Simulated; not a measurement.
# Tl: phonon dispersion

Tl in the hexagonal space group P6₃/mmc, with a = 3.505 Å and c = 5.566 Å. The plot shows phonons computed with PBE+D3(BJ) from force constants that density-functional perturbation theory gave on 3 × 3 × 2 wavevectors, at the computed lattice constants. The density of states beside it is slightly smoothed.

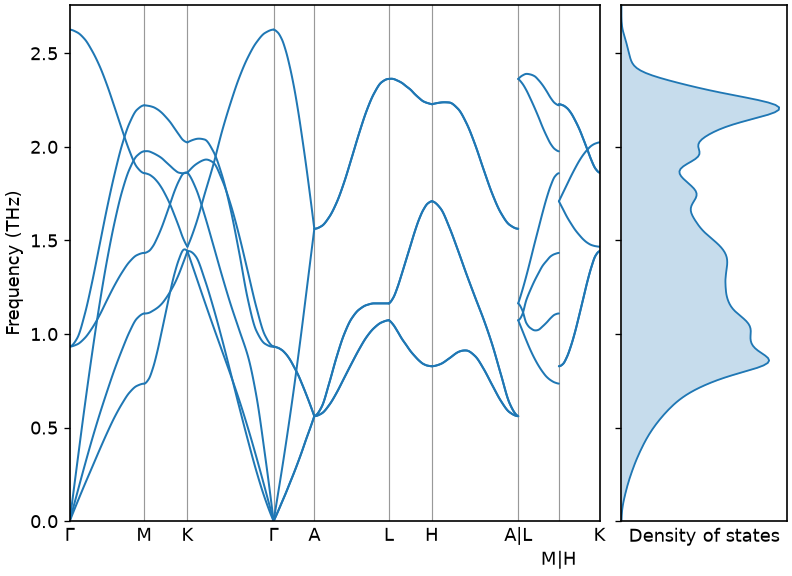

The primitive cell holds two atoms, which makes six branches: three acoustic ones and three optical ones. Next to Γ, towards M, the slopes of the three acoustic branches are 0.6, 0.9 and 1.9 km/s; these are the speeds of sound in that direction. Along Γ–A, for example, the two lowest branches coincide: they are the transverse acoustic pair, which reaches 0.56 THz at A. At 300 K the thermal energy kT corresponds to 6.25 THz; the harmonic heat capacity then reaches 100 % of the classical 3R per mole of atoms.

Cost of the run (DFPT phonons, PBE+D3(BJ), Tl, 2 atoms, k-mesh 18×18×10, cutoff 420 eV, q-mesh 3×3×2): 8.7 min of wall time on 4 threads of AMD EPYC (Zen 3), shared host.
